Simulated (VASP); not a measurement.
# NMR shielding calculation of SiC (part 1 of 2)

The run: NMR shielding calculation of SiC (4 atoms in the cell). Method and program: Kohn-Sham DFT of a periodic cell, revPBE, VASP PAW PBE potentials, recommended, no spin polarisation (VASP 6.6.1).

The structure derives from an entry of the Crystallography Open Database. It belongs to a series of runs on one base structure; here: all atoms moved at random, sigma 0.02 A a component; volume scaled by 1.15.

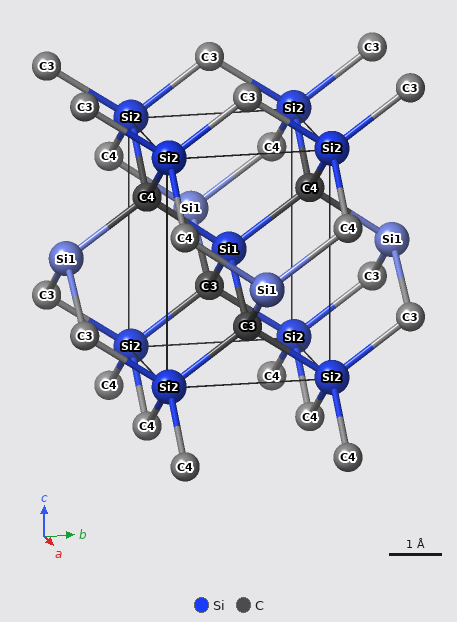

The structure (ball-and-stick view of the cell of the calculation, seen slightly off an axis; neighbours outside the cell are drawn fainter; atoms are numbered from 1 in the order of the input).

## INCAR
```
SYSTEM = SiC
PREC = Accurate ; ENCUT = 520
EDIFF = 1E-8 ; ISMEAR = -5
SIGMA = 0.05 ; LREAL = .False.
LASPH = .True. ; NELM = 80
ALGO = Normal ; ISIF = 2
LWAVE = .False. ; LCHARG = .False.
GGA = RE ; LCHIMAG = .True.
DQ = 0.001 ; ICHIBARE = 1
LNMR_SYM_RED = .True.
```

## KPOINTS
```
regular mesh
0
Gamma
  7 7 5
  0 0 0
```

## POSCAR
```
SiC
3.2211
    0.000000000000     -0.707111573251     -0.707111573251
    0.000000000000      0.707111573251     -0.707111573251
    1.414223146503      0.000000000000      0.000000000000
Si C
2 2
Direct
    0.4985606300      0.4983789700      0.4980589600
    0.0018930000      0.0127189800      0.0060094300
    0.0027547100      0.4939543200      0.2504868800
    0.4967916500      0.9949477300      0.7454447300
```

Hardware: 1 thread of Intel Xeon @ 2.90GHz (Ice Lake), 128 GiB of memory available, shared host.

Launch command:
```bash
cat potpaw_PBE.64/Si/POTCAR potpaw_PBE.64/C/POTCAR > POTCAR
mpirun -np 1 vasp_std > vasp.out
```

## OSZICAR
```
N       E                     dE             d eps       ncg     rms          rms(c)
DAV:   1     0.350037522623E+02    0.35004E+02   -0.71218E+03  2960   0.114E+03
DAV:   2    -0.282590475040E+02   -0.63263E+02   -0.58410E+02  4288   0.180E+02
DAV:   3    -0.314594197403E+02   -0.32004E+01   -0.31798E+01  3868   0.406E+01
DAV:   4    -0.315049728318E+02   -0.45553E-01   -0.45506E-01  3700   0.553E+00
DAV:   5    -0.315058640974E+02   -0.89127E-03   -0.89116E-03  3764   0.734E-01    0.112E+01
DAV:   6    -0.285688368497E+02    0.29370E+01   -0.94178E+00  3688   0.189E+01    0.509E+00
DAV:   7    -0.285571539992E+02    0.11683E-01   -0.75710E-01  3828   0.577E+00    0.232E+00
DAV:   8    -0.285512773490E+02    0.58767E-02   -0.43676E-02  3512   0.162E+00    0.524E-01
DAV:   9    -0.285515226808E+02   -0.24533E-03   -0.76450E-03  3660   0.671E-01    0.148E-01
DAV:  10    -0.285519512264E+02   -0.42855E-03   -0.10867E-03  3848   0.240E-01    0.629E-02
[... 239 further cycles ...]
RMM:   1    -0.545863870632E+02   -0.54586E+02   -0.14941E+02  5684   0.472E+01
RMM:   2    -0.576803412148E+02   -0.30940E+01   -0.28943E+00  5797   0.896E+00
RMM:   3    -0.577997258102E+02   -0.11938E+00   -0.16706E-01  5874   0.157E+00
RMM:   4    -0.578070345583E+02   -0.73087E-02   -0.12639E-02  5917   0.379E-01
RMM:   5    -0.578076076957E+02   -0.57314E-03   -0.11404E-03  5933   0.926E-02
RMM:   6    -0.578076620001E+02   -0.54304E-04   -0.96579E-05  5932   0.251E-02
RMM:   7    -0.578076666171E+02   -0.46170E-05   -0.10791E-05  5282   0.694E-03
RMM:   8    -0.578076670633E+02   -0.44619E-06   -0.79956E-07  4304   0.197E-03
RMM:   9    -0.578076671039E+02   -0.40575E-07   -0.10608E-07  3927   0.643E-04
RMM:  10    -0.578076671077E+02   -0.38004E-08   -0.89774E-09  3470   0.256E-04
       N       E                     dE             d eps       ncg     rms
RLQ:   1    -0.894637530369E-01   -0.89464E-01   -0.15439E-01  3710   0.275E+00
RLQ:   2    -0.978460910811E-01   -0.83823E-02   -0.22907E-02  5637   0.684E-01
RLQ:   3    -0.985078252555E-01   -0.66173E-03   -0.66292E-04  5849   0.111E-01
RLQ:   4    -0.985379797877E-01   -0.30155E-04   -0.65405E-05  5923   0.220E-02
RLQ:   5    -0.985400355961E-01   -0.20558E-05   -0.36029E-06  5597   0.527E-03
RLQ:   6    -0.985402122927E-01   -0.17670E-06   -0.33858E-07  4492   0.143E-03
RLQ:   7    -0.985402290888E-01   -0.16796E-07   -0.39493E-08  3905   0.461E-04
RLQ:   8    -0.985402305764E-01   -0.14876E-08   -0.27577E-09  3385   0.215E-04
```

## Parts of OUTCAR
```
SYSTEM = SiC
   PREC = Accurate
   ENCUT = 520
   EDIFF = 1E-8
   ISMEAR = -5
   LREAL = .False.
   LASPH = .True.
   NELM = 80
   ISIF = 2
   GGA = RE

 ion  position               nearest neighbor table
   1  0.499  0.498  0.498-   3 1.96   4 1.96   4 1.97   3 1.98
   2  0.002  0.013  0.006-   3 1.91   4 1.99   3 2.01   4 2.01
   3  0.003  0.494  0.250-   2 1.91   1 1.96   1 1.98   2 2.01
   4  0.497  0.995  0.745-   1 1.96   1 1.97   2 1.99   2 2.01

  LATTYP: Found a simple tetragonal cell.
 ALAT       =     3.2211218294
 C/A-ratio  =     1.4142135624

  Lattice vectors:

 A1 = (   0.0000000000,  -2.2776770886,  -2.2776770886)
 A2 = (   0.0000000000,   2.2776770886,  -2.2776770886)
 A3 = (   4.5553541772,   0.0000000000,   0.0000000000)

Analysis of symmetry for initial positions (statically):
=====================================================================
 Subroutine PRICEL returns:
 Original cell was already a primitive cell.

 Routine SETGRP: Setting up the symmetry group for a
 simple tetragonal supercell.

 Subroutine GETGRP returns: Found  1 space group operations
 (whereof  1 operations were pure point group operations)
 out of a pool of 16 trial point group operations.

The static configuration has the point symmetry C_1 .

Analysis of symmetry for dynamics (positions and initial velocities):
=====================================================================
 Subroutine PRICEL returns:
 Original cell was already a primitive cell.

 Routine SETGRP: Setting up the symmetry group for a
 simple tetragonal supercell.

 Subroutine GETGRP returns: Found  1 space group operations
 (whereof  1 operations were pure point group operations)
 out of a pool of 16 trial point group operations.

The dynamic configuration has the point symmetry C_1 .

 Subroutine INISYM returns: Found  1 space group operations
 (whereof  1 operations are pure point group operations),
 and found     1 'primitive' translations

----------------------------------------------------------------------------------------

                                     Primitive cell

  volume of cell :      47.2647

  direct lattice vectors                    reciprocal lattice vectors
     0.000000000 -2.277677089 -2.277677089     0.000000000 -0.219521899 -0.219521899
     0.000000000  2.277677089 -2.277677089     0.000000000  0.219521899 -0.219521899
     4.555354177  0.000000000  0.000000000     0.219521899  0.000000000  0.000000000

  length of vectors
     3.221121829  3.221121829  4.555354177     0.310450847  0.310450847  0.219521899

  position of ions in fractional coordinates (direct lattice)
     0.498560630  0.498378970  0.498058960
     0.001893000  0.012718980  0.006009430
     0.002754710  0.493954320  0.250486880
     0.496791650  0.994947730  0.745444730

  ion indices of the primitive-cell ions
   primitive index   ion index
                 1           1
                 2           2
                 3           3
                 4           4

----------------------------------------------------------------------------------------

 KPOINTS: regular mesh

Automatic generation of k-mesh.
 Grid dimensions read from file:
 generate k-points for:    7    7    5

 Generating k-lattice:

  Cartesian coordinates                     Fractional coordinates (reciprocal lattice)
     0.000000000 -0.031360271 -0.031360271     0.142857143  0.000000000  0.000000000
     0.000000000  0.031360271 -0.031360271     0.000000000  0.142857143  0.000000000
     0.043904380  0.000000000  0.000000000     0.000000000  0.000000000  0.200000000

  Length of vectors
     0.044350121  0.044350121  0.043904380

  Shift w.r.t. Gamma in fractional coordinates (k-lattice)
     0.000000000  0.000000000  0.000000000

 TETIRR: Found    732 inequivalent tetrahedra from     1470

 Subroutine IBZKPT returns following result:
 ===========================================

 Found    123 irreducible k-points:

 Following reciprocal coordinates:
            Coordinates               Weight
  0.000000  0.000000  0.000000      1.000000
  0.142857  0.000000  0.000000      2.000000
  0.000000  0.142857  0.000000      2.000000
  0.285714  0.000000  0.000000      2.000000
  0.000000  0.285714  0.000000      2.000000
  0.428571  0.000000  0.000000      2.000000
  0.000000  0.428571  0.000000      2.000000
  0.142857  0.142857  0.000000      2.000000
 -0.142857  0.142857  0.000000      2.000000
  0.285714  0.142857  0.000000      2.000000
 -0.142857  0.285714  0.000000      2.000000
 -0.285714  0.142857  0.000000      2.000000
  0.142857  0.285714  0.000000      2.000000
  0.428571  0.142857  0.000000      2.000000
 -0.142857  0.428571  0.000000      2.000000
 -0.428571  0.142857  0.000000      2.000000
  0.142857  0.428571  0.000000      2.000000
  0.285714  0.285714  0.000000      2.000000
 -0.285714  0.285714  0.000000      2.000000
  0.428571  0.285714  0.000000      2.000000
 -0.285714  0.428571  0.000000      2.000000
 -0.428571  0.285714  0.000000      2.000000
  0.285714  0.428571  0.000000      2.000000
  0.428571  0.428571  0.000000      2.000000
 [... further k-points ...]
   k-points           NKPTS =    123   k-points in BZ     NKDIM =    123   number of bands    NBANDS=     12
   number of dos      NEDOS =    301   number of ions     NIONS =      4
   total plane-waves  NPLWV =  20736
   dimension x,y,z NGX =    24 NGY =   24 NGZ =   36
   dimension x,y,z NGXF=    48 NGYF=   48 NGZF=   72
   ions per type =               2   2
   NGX,Y,Z   is equivalent  to a cutoff of  12.39, 12.39, 13.14 a.u.
   NGXF,Y,Z  is equivalent  to a cutoff of  24.77, 24.77, 26.28 a.u.
 SYSTEM =  SiC
   PREC   = accura    normal or accurate (medium, high low for compatibility)
   ISTART =      0    job   : 0-new  1-cont  2-samecut
   ICHARG =      2    charge: 1-file 2-atom 10-const
   ISPIN  =      1    spin polarized calculation?
   LNONCOLLINEAR =      F non collinear calculations
   LSORBIT =      F    spin-orbit coupling
   LASPH  =      T    aspherical Exc in radial PAW
   ENCUT  =  520.0 eV  38.22 Ry    6.18 a.u.   5.99  5.99  8.47*2*pi/ulx,y,z
   NELM   =     80;   NELMIN=  2; NELMDL= -5     # of ELM steps
   EDIFF  = 0.1E-07   stopping-criterion for ELM
   LREAL  =      F    real-space projection
   EDIFFG = 0.1E-06   stopping-criterion for IOM
   NSW    =      0    number of steps for IOM
   IBRION =     -1    ionic relax: 0-MD 1-quasi-New 2-CG
   NFREE  =      0    steps in history (QN), initial steepest desc. (CG)
   ISIF   =      2    stress and relaxation
   ISYM   =      2    0-nonsym 1-usesym 2-fastsym
   POTIM  = 0.5000    time-step for ionic-motion
   TEBEG  =    0.0;   TEEND  =   0.0 temperature during run
   PSTRESS=    0.0 pullay stress
   NELECT =      16.0000    total number of electrons
   NUPDOWN=      -1.0000    fix difference up-down
   EMIN   =  10.00;   EMAX   =-10.00  energy-range for DOS
   EFERMI =   0.00;   METHOD = LEGACY
   ISMEAR =    -5;   SIGMA  =   0.05  broadening in eV -4-tet -1-fermi 0-gaus
   EFERMI_NEDOS =   21; number of points for ismear=-14 and -15
   IALGO  =     38    algorithm
   IMIX   =      4    mixing-type and parameters
     AMIX     =   0.40;   BMIX     =  1.00
     AMIX_MAG =   1.60;   BMIX_MAG =  1.00
  volume/ion in A,a.u.               =      11.82        79.74
  Fermi-wavevector in a.u.,A,eV,Ry     =   1.140957  2.156096 17.711837  1.301783
  Thomas-Fermi vector in A             =   2.277658
   LORBIT       =      0    0 simple, 1 ext, 2 COOP (PROOUT), +10 PAW based schemes
   GGA     = RE    functional components
   LHFCALC =     F    Hartree Fock is set to
   AEXX    =    0.0000 exact exchange contribution
   IVDW    =     0    specifies the selected vdW correction
   LEPSILON=     F    determine dielectric tensor
   LRPA    =     F    only Hartree local field effects (RPA)
 non-spin polarized calculation
 Fermi weights with tetrahedron method with Bloechl corrections
  energy-cutoff  :      520.00
  volume of cell :       47.26
 maximum number of plane-waves:      1288
   NGX = 11   NGY = 11   NGZ = 17

 number of electron      16.0000001 magnetization
```

Timing: the VASP run behind this (4 atoms in its input) took 19 min (wall time) on one MPI rank of Intel Xeon Platinum 8375C (Ice Lake). The machine was shared with other jobs.
